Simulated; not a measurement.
# How the atoms sit in InCl

InCl, orthorhombic, space group Cmc2₁ (No. 36), a = 4.286 Å, b = 12.374 Å and c = 4.454 Å. The picture shows the structure after relaxing cell and atoms with r²SCAN.

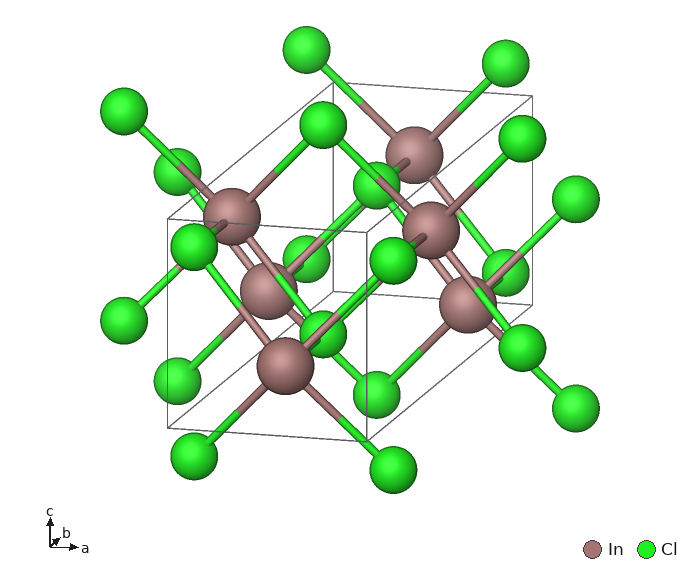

The frame is the conventional cell. Atoms beyond the cell are drawn where they complete the neighbours of those inside.

Around each In lie five Cl, one at 2.82 Å and four at 3.14–3.16 Å. Each Cl is bound to five In. The bonds drawn link the atoms into layers; none run from one layer to the next.

With 4 formula units in a cell of 236.2 Å³ the density is 4.23 g/cm³. The run says nothing on whether this crystal structure is the stable one.

The run (cell relaxation, r2SCAN, InCl, 4 atoms, k-mesh 7×7×6, cutoff 500 eV) took 54 s on 4 threads of Arm Neoverse V1, shared host.
